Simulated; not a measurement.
Consider TlSiPt₅.

Space group P4/mmm; the calculation finds a residual pressure of about −8 GPa at this fixed cell. The cell comes from a database of computed structures, not from a measurement.

```xyz
7
Lattice="3.9724 0.0000 0.0000 0.0000 3.9724 0.0000 0.0000 0.0000 7.2285" Properties=species:S:1:pos:R:3 pbc="T T T"
Tl    1.9862    1.9862    0.0000
Si    0.0000    0.0000    3.6143
Pt    0.0000    1.9862    2.1811
Pt    0.0000    1.9862    5.0474
Pt    1.9862    0.0000    2.1811
Pt    1.9862    0.0000    5.0474
Pt    0.0000    0.0000    0.0000
```

Theory: DFT LDA, scalar-relativistic, plane waves, PAW.

Q: Predict the deformation density (crystal less neutral atoms): where will charge gather?

A: Pt–Si (2.45 Å): Δρ is +0.09 e/Å³ at the midpoint, where it peaks: bond charge of a polar bond. Pt–Tl (2.81 Å): Δρ is +0.03 e/Å³ at the midpoint. Pt–Pt (2.81 Å): Δρ is +0.05 e/Å³ at the midpoint. Over the whole cell, outside the masked cores, the largest gain, 0.09 e/Å³, lies 1.1 Å from a platinum nucleus and 1.3 Å from a silicon one, and the largest loss lies at the edge of the masked core of Pt. In all about 0.26 e an atom is rearranged against the free atoms. Bader charges: Tl +0.63, Si +1.52 and Pt −0.46 to −0.29 e. Among metals such charges hang on how the charge between the atoms is shared out.

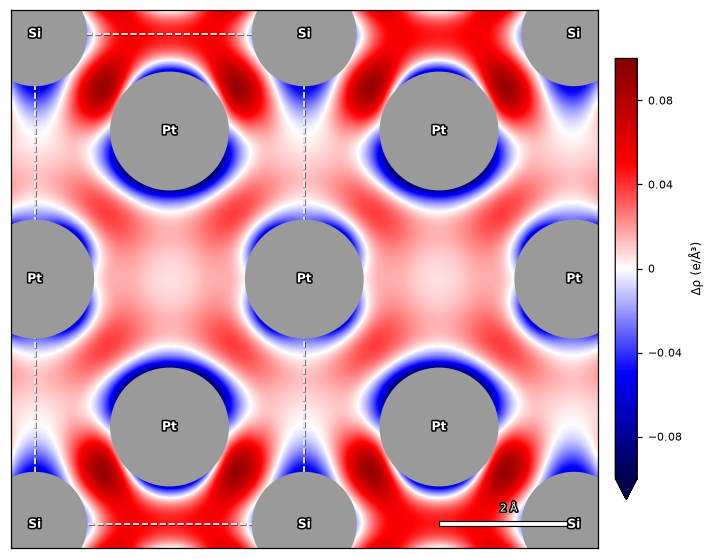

Computed deformation density: a map on the (100) plane of the conventional cell, with grey discs over the atomic cores.

Cores are masked to 0.9 Å (Tl), 0.8 Å (Si) and 0.9 Å (Pt).

In a PAW calculation such maps are meaningful between the atoms, not at the nuclei.

The run behind this (7 atoms in its input) took 88 s on 2 threads of AMD EPYC (Zen 3), with a peak memory of 0.62 GiB. Launch command: `dft run input.yaml --threads 2 --pin off --max-ram 4096MiB --backend cpu --events-out ev --progress --plain --runs-dir out`. The host was shared, so the time is rough. The program was a development build.
